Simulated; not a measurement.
## Run report: C7H7F6GaO2, molecular dynamics (part 1 of 2)

System: C7H7F6GaO2 (GaMe2(hfac)).
Method: RKS r2SCAN-d4/6-31G*.

The geometry comes from this level: PBE-D4/def2-SVP. Figures and captions count atoms from 1; the log counts them from 0 in places.

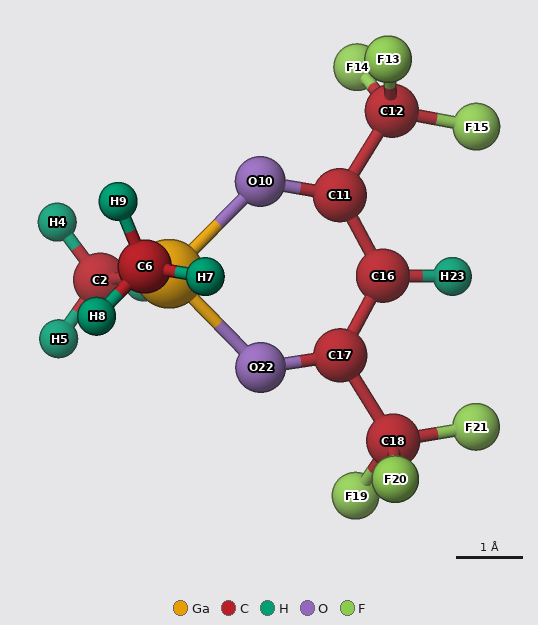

*The input geometry (ball-and-stick view, seen at a tilt; atoms are numbered from 1 in the order of the input). Sticks mark near contacts.*

Bond lengths as drawn: C–C 1.41 to 1.54 Å, C–F 1.35 Å, C–Ga 1.96 to 1.97 Å, C–H 1.09 to 1.11 Å, C–O 1.27 Å and Ga–O 2.02 Å.

### Summary

| quantity | value |
| --- | --- |
| outcome | finished |
| mean temperature over the second half | 357 K |
| trajectory | 15 steps, 30 fs |
| ensemble | nvt_nose_hoover |
| temperature in the input | 700 K |
| time step | 2 fs |
| potential energy (last step) | −80126.5413 eV |
| mean-field energy (last step) | −80126.3443 eV |
| dispersion energy (last step) | −0.1971 eV |
| SCF solution under orbital rotations (last step) | stable |
| largest force (length of the vector) (last step) | 2.563 eV/Å |
| dipole moment (last step) | 0.95 D |
| hardware | 2 CPU threads and a GPU, shared host |
| wall time | 55 s (CPU time 74 s) |
| peak memory | 0.95 GiB |

### Notes

So short a trajectory is not equilibrated. The mean temperature stays far from the 700 K of the thermostat over the second half: the run isn't equilibrated.

### The input
```yaml
crystal:
  periodic: [false, false, false]
  atoms:
    - {symbol: Ga, position_ang: [1.327145, -0.052667, 1.044308]}
    - {symbol: C, position_ang: [0.729274, -0.022808, 2.916494]}
    - {symbol: H, position_ang: [-0.375982, 0.033306, 2.965818]}
    - {symbol: H, position_ang: [1.148387, 0.853401, 3.450241]}
    - {symbol: H, position_ang: [1.057182, -0.938355, 3.448128]}
    - {symbol: C, position_ang: [3.050644, -0.116169, 0.102945]}
    - {symbol: H, position_ang: [2.891872, -0.302677, -0.978046]}
    - {symbol: H, position_ang: [3.698097, -0.920288, 0.507394]}
    - {symbol: H, position_ang: [3.586979, 0.848083, 0.216348]}
    - {symbol: O, position_ang: [0.280460, 1.418826, 0.134298]}
    - {symbol: C, position_ang: [-0.727895, 1.258552, -0.622328]}
    - {symbol: C, position_ang: [-1.326544, 2.588770, -1.130076]}
    - {symbol: F, position_ang: [-0.393098, 3.280657, -1.810026]}
    - {symbol: F, position_ang: [-1.730388, 3.334563, -0.083978]}
    - {symbol: F, position_ang: [-2.385996, 2.396639, -1.944484]}
    - {symbol: C, position_ang: [-1.320329, 0.047584, -1.026120]}
    - {symbol: C, position_ang: [-0.824165, -1.204721, -0.618408]}
    - {symbol: C, position_ang: [-1.513038, -2.485377, -1.139101]}
    - {symbol: F, position_ang: [-1.879696, -3.264158, -0.104597]}
    - {symbol: F, position_ang: [-0.653204, -3.179728, -1.910871]}
    - {symbol: F, position_ang: [-2.612704, -2.212990, -1.874159]}
    - {symbol: O, position_ang: [0.164017, -1.440868, 0.144971]}
    - {symbol: H, position_ang: [-2.191007, 0.080415, -1.688752]}
basis:
  gaussian: {orbitals: "6-31G*"}
hamiltonian: {xc: {name: r2SCAN}, dispersion: d4}
md: {timestep: 2 fs, n_steps: 15, ensemble: nvt_nose_hoover, temperature: 700, initial_velocities: maxwell_boltzmann, seed: 163}
scf: {omitted_lower_state_checks: [starts]}
```

Launch command:
```bash
dft run in.yaml --threads 2 --pin off --events-out ev --progress --plain --max-ram 32768MiB --backend cuda --devices 0, --max-vram 18GiB
```

### What the program printed
```
Functional definition: r2SCAN
  name "r2SCAN"
  cite "Furness, Kaplan, Ning, Perdew & Sun, J. Phys. Chem. Lett. 11, 8208 (2020) doi:10.1021/acs.jpclett.0c02405"
  cite "Furness, Kaplan, Ning, Perdew & Sun, J. Phys. Chem. Lett. 11, 9248 (2020) doi:10.1021/acs.jpclett.0c03077"
  parent r2scan
  parameter k0 = 0.174
  parameter k1 = 0.065
  parameter a1 = 4.9479
  exchange = r2scan_x(k0 = k0, k1 = k1, a1 = a1)
  correlation = r2scan_c
these checks for a lower state are left out or cut short: starts
2875 factors; their error is unknown
mean field evaluation 1: about -80109.3269 eV, gradient 9.9e1 eV
mean field evaluation 2: about -80080.2710 eV, gradient 1.6e2 eV
mean field evaluation 4: about -80127.4025 eV, gradient 1.1e1 eV
mean field evaluation 8: about -80127.6271 eV, gradient 3.5e-1 eV
mean field evaluation 16: about -80127.4230 eV, gradient 1.6e-3 eV
mean field -80127.42296454 eV, -2944.6284816288 hartree, gradient 4.6e-5 eV, S^2 0.000000; 0 other end points of the search recorded, 0 dependent functions left out
the calculation of the forces begins
reference -80127.42297945 eV, -2944.6284821767 hartree; 75, 75 occupied and 199, 199 virtual orbitals, 2875 factors
md step     0: t =     0.00 fs  T =   700.0 K  F+E_penalty+E_count = -80127.62355111 eV  E_kin = 1.900122 eV  conserved = -80125.72342913 eV  (32 SCF iters)
these checks for a lower state are left out or cut short: starts, cluster_reference, orbital_swaps, neighbouring_geometries, increment
2875 factors; their error is unknown
mean field -80126.98809548 eV, -2944.6125004856 hartree, gradient 2.4e-5 eV, S^2 0.000000; 0 other end points of the search recorded, 0 dependent functions left out
[... from here on the field's lines of each further geometry are left out, up to the last ...]
md step     1: t =     2.00 fs  T =   577.3 K  F+E_penalty+E_count = -80127.18869823 eV  E_kin = 1.566925 eV  conserved = -80125.62180041 eV  (34 SCF iters, 5 dispersion substeps)
md step     2: t =     4.00 fs  T =   505.5 K  F+E_penalty+E_count = -80127.03104490 eV  E_kin = 1.372042 eV  conserved = -80125.65924707 eV  (35 SCF iters, 5 dispersion substeps)
md step     3: t =     6.00 fs  T =   428.6 K  F+E_penalty+E_count = -80126.83734193 eV  E_kin = 1.163428 eV  conserved = -80125.67462498 eV  (35 SCF iters, 5 dispersion substeps)
md step     4: t =     8.00 fs  T =   366.7 K  F+E_penalty+E_count = -80126.57867411 eV  E_kin = 0.995385 eV  conserved = -80125.58472964 eV  (34 SCF iters, 5 dispersion substeps)
md step     5: t =    10.00 fs  T =   463.0 K  F+E_penalty+E_count = -80126.96922074 eV  E_kin = 1.256702 eV  conserved = -80125.71514374 eV  (34 SCF iters, 5 dispersion substeps)
md step     6: t =    12.00 fs  T =   380.8 K  F+E_penalty+E_count = -80126.63370802 eV  E_kin = 1.033573 eV  conserved = -80125.60428652 eV  (33 SCF iters, 5 dispersion substeps)
md step     7: t =    14.00 fs  T =   394.6 K  F+E_penalty+E_count = -80126.72320056 eV  E_kin = 1.071084 eV  conserved = -80125.65805419 eV  (34 SCF iters, 5 dispersion substeps)
md step     8: t =    16.00 fs  T =   394.0 K  F+E_penalty+E_count = -80126.74135470 eV  E_kin = 1.069466 eV  conserved = -80125.68002260 eV  (33 SCF iters, 5 dispersion substeps)
md step     9: t =    18.00 fs  T =   346.4 K  F+E_penalty+E_count = -80126.51281501 eV  E_kin = 0.940327 eV  conserved = -80125.58304325 eV  (34 SCF iters, 5 dispersion substeps)
md step    10: t =    20.00 fs  T =   433.5 K  F+E_penalty+E_count = -80126.87667516 eV  E_kin = 1.176799 eV  conserved = -80125.71341466 eV  (34 SCF iters, 5 dispersion substeps)
md step    11: t =    22.00 fs  T =   368.8 K  F+E_penalty+E_count = -80126.58917375 eV  E_kin = 1.001080 eV  conserved = -80125.60505069 eV  (34 SCF iters, 5 dispersion substeps)
md step    12: t =    24.00 fs  T =   373.7 K  F+E_penalty+E_count = -80126.64980066 eV  E_kin = 1.014392 eV  conserved = -80125.65592159 eV  (34 SCF iters, 5 dispersion substeps)
md step    13: t =    26.00 fs  T =   351.1 K  F+E_penalty+E_count = -80126.60512916 eV  E_kin = 0.953174 eV  conserved = -80125.67632120 eV  (36 SCF iters, 5 dispersion substeps)
md step    14: t =    28.00 fs  T =   271.3 K  F+E_penalty+E_count = -80126.28972484 eV  E_kin = 0.736488 eV  conserved = -80125.58126145 eV  (34 SCF iters, 5 dispersion substeps)
the calculation of the forces begins
reference -80126.34425247 eV, -2944.5888396915 hartree; 75, 75 occupied and 199, 199 virtual orbitals, 2875 factors
these checks for a lower state are left out or cut short: starts
2875 factors; their error is unknown
mean field evaluation 128: about -80126.5350 eV, gradient 5.9e-1 eV
mean field -80126.34423769 eV, -2944.5888391482 hartree, gradient 2.2e-5 eV, S^2 0.000000; 0 other end points of the search recorded, 0 dependent functions left out
the calculation of the forces begins
reference -80126.34425247 eV, -2944.5888396915 hartree; 75, 75 occupied and 199, 199 virtual orbitals, 2875 factors
md step    15: t =    30.00 fs  T =   317.3 K  F+E_penalty+E_count = -80126.54131163 eV  E_kin = 0.861283 eV  conserved = -80125.71192445 eV  (37 SCF iters, 5 dispersion substeps)
```

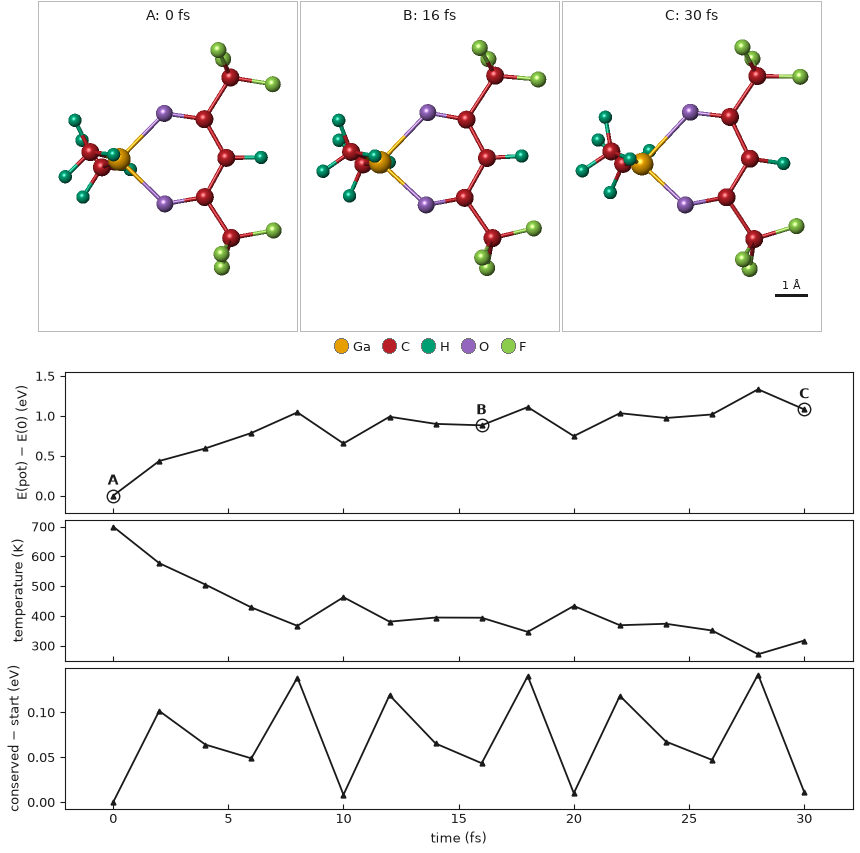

*Frames of the molecular dynamics (ball-and-stick, seen at a tilt) above the curves, on which the letters mark them.*

The trajectory kept here has 16 frames over 30 fs. The temperature starts at 700 K, ranges from 271 to 700 K and averages 357 K over the second half. The potential energy ends 1.082 eV above its first value. The conserved quantity stays within 0.14 eV. After an unweighted best fit of the last frame on the first, the root-mean-square displacement is 0.24 Å, and H3 has moved furthest (0.53 Å).

```
Total energy: -80126.54132641 eV, -2944.5960820253 hartree
Atom 0 at     1.360964    -0.188101     1.055879 Å, force     0.175478     0.292779    -0.285477 eV/Å
Atom 1 at     0.830967     0.093053     2.914603 Å, force     0.263551     0.398523    -0.428028 eV/Å
Atom 2 at    -0.116700     0.605881     2.857796 Å, force    -0.779125    -0.064772     0.260074 eV/Å
Atom 3 at     1.501708     0.829799     3.348689 Å, force     0.462721     0.262293    -0.022298 eV/Å
Atom 4 at     0.829903    -0.737003     3.605873 Å, force    -0.296892    -0.534609     0.025370 eV/Å
Atom 5 at     3.109538    -0.071241     0.188647 Å, force    -0.610747    -0.091438     0.457162 eV/Å
Atom 6 at     3.084995    -0.429059    -0.836893 Å, force    -0.081018     0.245729    -0.315742 eV/Å
Atom 7 at     3.824713    -0.699009     0.729561 Å, force     0.187638     0.345431     0.162027 eV/Å
Atom 8 at     3.305874     1.003621     0.275863 Å, force     0.657595    -0.128722    -0.270745 eV/Å
Atom 9 at     0.180083     1.479410     0.163208 Å, force    -0.161464    -0.035350    -0.865014 eV/Å
Atom 10 at    -0.755076     1.330695    -0.681871 Å, force    -0.645219    -2.334603     0.838798 eV/Å
Atom 11 at    -1.413903     2.640748    -1.185633 Å, force    -0.786031     1.797760     0.544756 eV/Å
Atom 12 at    -0.456002     3.386957    -1.737616 Å, force     0.516158     0.041693    -0.159731 eV/Å
Atom 13 at    -1.920193     3.367156    -0.126394 Å, force     0.615748    -0.949137    -0.319458 eV/Å
Atom 14 at    -2.437818     2.622888    -2.076978 Å, force     0.583855    -1.249186     0.316773 eV/Å
Atom 15 at    -1.299232     0.019986    -1.044073 Å, force     1.391178     0.168277     0.913402 eV/Å
Atom 16 at    -0.695545    -1.222944    -0.676145 Å, force    -0.000576    -0.096871     1.217941 eV/Å
Atom 17 at    -1.508862    -2.512523    -1.078217 Å, force     0.245512    -0.121466    -0.392155 eV/Å
Atom 18 at    -2.046573    -3.285875    -0.057644 Å, force     0.889034     1.541217    -1.338500 eV/Å
Atom 19 at    -0.638325    -3.327846    -1.773097 Å, force    -1.374963     0.825042     0.546075 eV/Å
Atom 20 at    -2.550198    -2.083703    -1.884345 Å, force     0.903672    -1.410112     0.625764 eV/Å
Atom 21 at     0.413261    -1.508764    -0.020960 Å, force    -2.188081     0.676852    -1.089665 eV/Å
Atom 22 at    -2.273063    -0.079615    -1.493884 Å, force     0.031976     0.420669    -0.421326 eV/Å
Dipole moment:     0.096760    -0.046137     0.166381 e Å
Checks for a lower state left out: starts
```

### Trajectory as extended XYZ (Å, eV, eV/Å), 16 frames, from step=0 to step=15
```
23
Properties=species:S:1:pos:R:3:forces:R:3 step=0 time_fs=0.0 energy=-80127.62355 temperature=700.0
Ga    1.3271   -0.0527    1.0443   -0.0735   0.0034  -0.0502
C     0.7293   -0.0228    2.9165   -0.0206  -0.0007   0.1789
H    -0.3760    0.0333    2.9658    0.3917  -0.0197  -0.0229
H     1.1484    0.8534    3.4502   -0.1585  -0.3138  -0.1873
H     1.0572   -0.9384    3.4481   -0.1258   0.3290  -0.1862
C     3.0506   -0.1162    0.1029    0.1862   0.0024  -0.0672
H     2.8919   -0.3027   -0.9780    0.0564   0.0705   0.4066
H     3.6981   -0.9203    0.5074   -0.2418   0.3041  -0.1658
H     3.5870    0.8481    0.2163   -0.1973  -0.3668  -0.0503
O     0.2805    1.4188    0.1343   -0.1216   0.0105  -0.0833
C    -0.7279    1.2586   -0.6223   -0.0514  -0.2036  -0.0564
C    -1.3265    2.5888   -1.1301    0.0586  -0.1216   0.0556
F    -0.3931    3.2807   -1.8100   -0.1284  -0.0948   0.1031
F    -1.7304    3.3346   -0.0840    0.0635  -0.0960  -0.1439
F    -2.3860    2.3966   -1.9445    0.1468   0.0354   0.1123
C    -1.3203    0.0476   -1.0261   -0.1515   0.0047  -0.1187
C    -0.8242   -1.2047   -0.6184   -0.0537   0.2061  -0.0279
C    -1.5130   -2.4854   -1.1391    0.0706   0.1059   0.0443
F    -1.8797   -3.2642   -0.1046    0.0611   0.1167  -0.1630
F    -0.6532   -3.1797   -1.9109   -0.1316   0.0966   0.1271
F    -2.6127   -2.2130   -1.8742    0.1671  -0.0542   0.1120
O     0.1640   -1.4409    0.1450   -0.1165  -0.0008  -0.0984
H    -2.1910    0.0804   -1.6888    0.3703  -0.0134   0.2817
23
Properties=species:S:1:pos:R:3:forces:R:3 step=1 time_fs=2.0 energy=-80127.18870 temperature=577.3
Ga    1.3314   -0.0636    1.0477   -0.1631   0.0688  -0.2383
C     0.7234   -0.0101    2.8998    4.1437  -0.3325   1.7671
H    -0.3012    0.0912    2.9889   -2.4450   0.0034   0.2183
H     1.2073    0.8899    3.4773   -0.7404  -1.5494  -1.0613
H     1.1090   -0.9829    3.4471   -0.9078   1.7850  -0.9359
C     3.0554   -0.1064    0.1109    0.5980  -0.1756   0.9341
H     2.8702   -0.3460   -0.9310   -0.0117   0.1935  -0.4292
H     3.6833   -0.9637    0.5131   -0.4250   1.1676  -0.2592
H     3.5640    0.9000    0.2190   -0.2878  -1.2000  -0.1743
O     0.2813    1.4222    0.1397   -1.0516   0.1394  -0.6707
C    -0.7449    1.2707   -0.6217    1.1682  -1.0392   0.4467
C    -1.3287    2.5782   -1.1476   -0.4929   1.1551   0.5081
F    -0.3921    3.2950   -1.8033   -0.2809  -0.4345   0.0869
F    -1.7446    3.3409   -0.0868    0.2869  -0.5754  -0.5587
F    -2.4026    2.4183   -1.9559    0.5427  -0.1922   0.1828
C    -1.3011    0.0304   -1.0173   -0.2757   1.1838  -0.1556
C    -0.8409   -1.2042   -0.6263    1.9190  -0.5151   1.1605
C    -1.5086   -2.4730   -1.1323   -0.1066  -0.5852  -0.1802
F    -1.8874   -3.2650   -0.1213    0.0126   0.1133   0.3693
F    -0.6600   -3.1939   -1.8912    0.0888   0.2878  -0.0488
F    -2.6015   -2.2078   -1.8631   -0.2087   0.1392  -0.2696
O     0.1813   -1.4470    0.1248   -0.7689   0.0685  -0.3718
H    -2.1202    0.0171   -1.7005   -0.5939   0.2936  -0.3206
23
Properties=species:S:1:pos:R:3:forces:R:3 step=2 time_fs=4.0 energy=-80127.03104 temperature=505.5
Ga    1.3356   -0.0745    1.0509   -0.3051   0.1653  -0.4586
C     0.7309    0.0015    2.8888    2.4968  -0.1544   1.7645
H    -0.3200    0.1492    3.0204   -0.9127  -0.2649   0.0529
H     1.2379    0.8670    3.4637   -0.5709  -1.1516  -0.9429
H     1.1260   -0.9592    3.4102   -0.9725   1.3922  -0.6543
C     3.0621   -0.0972    0.1219   -0.2436  -0.5607   0.7071
H     2.8480   -0.3820   -0.9003   -0.0185   0.3578  -0.6147
H     3.6522   -0.9625    0.5090    0.0777   0.9318   0.0752
H     3.5300    0.9059    0.2150    0.1329  -0.7790  -0.1576
O     0.2795    1.4259    0.1435   -1.5910   0.2420  -0.9755
C    -0.7581    1.2795   -0.6197    1.9479  -1.6285   0.6692
C    -1.3324    2.5713   -1.1635   -0.8782   2.0656   0.8383
F    -0.3916    3.3085   -1.7965   -0.4083  -0.7057   0.0502
F    -1.7581    3.3460   -0.0907    0.4300  -0.8901  -0.8026
F    -2.4182    2.4396   -1.9670    0.8753  -0.3748   0.2321
C    -1.2827    0.0170   -1.0090   -1.0382   2.1962  -0.7081
C    -0.8515   -1.2053   -0.6305    3.3117  -1.0703   1.9440
C    -1.5045   -2.4624   -1.1261   -0.2434  -1.1958  -0.3657
F    -1.8950   -3.2657   -0.1373   -0.0687   0.0633   0.9239
F    -0.6666   -3.2076   -1.8717    0.3283   0.4319  -0.2658
F    -2.5906   -2.2024   -1.8525   -0.5717   0.3210  -0.6509
O     0.1968   -1.4530    0.1038   -1.0308   0.0689  -0.3447
H    -2.0722   -0.0349   -1.7246   -0.7470   0.5396  -0.3158
23
Properties=species:S:1:pos:R:3:forces:R:3 step=3 time_fs=6.0 energy=-80126.83734 temperature=428.6
Ga    1.3396   -0.0853    1.0539   -0.4804   0.3216  -0.6743
C     0.7464    0.0126    2.8834   -1.6927   0.5375  -0.0068
H    -0.3737    0.1971    3.0539    1.4719  -0.6315  -0.3668
H     1.2467    0.8001    3.4140    0.4775   0.8045   0.2126
H     1.1059   -0.8821    3.3482   -0.2091  -0.9741   0.6104
C     3.0680   -0.0897    0.1352   -1.8970  -1.0867  -0.5920
H     2.8251   -0.4042   -0.8931    0.1412   0.5866  -0.0489
H     3.6241   -0.9255    0.5077    0.9833  -0.1941   0.6343
H     3.5011    0.8820    0.2050    0.8057   0.5925  -0.0596
O     0.2739    1.4302    0.1449   -1.6306   0.2819  -0.9324
C    -0.7650    1.2831   -0.6154    2.1162  -1.7423   0.5042
C    -1.3390    2.5710   -1.1767   -1.0070   2.4042   1.1267
F    -0.3920    3.3206   -1.7895   -0.4959  -0.8612  -0.0150
F    -1.7709    3.3494   -0.0963    0.4857  -1.0206  -0.8853
F    -2.4319    2.4602   -1.9775    1.1048  -0.4950   0.2468
C    -1.2677    0.0107   -1.0030   -2.1174   2.4324  -1.6111
C    -0.8514   -1.2099   -0.6284    3.6837  -1.0160   1.9931
C    -1.5012   -2.4557   -1.1210   -0.3092  -1.5800  -0.4583
F    -1.9028   -3.2662   -0.1514   -0.1897  -0.0481   1.4644
F    -0.6725   -3.2203   -1.8526    0.5755   0.4937  -0.5283
F    -2.5810   -2.1962   -1.8433   -0.8648   0.4738  -0.9856
O     0.2098   -1.4588    0.0820   -0.8137  -0.0062  -0.0004
H    -2.0527   -0.0663   -1.7607   -0.1378   0.7273   0.3722
```

Hardware: one NVIDIA H100 GPU, with 2 threads of AMD EPYC 7R13. The machine and GPU were shared, and the program was a development build.
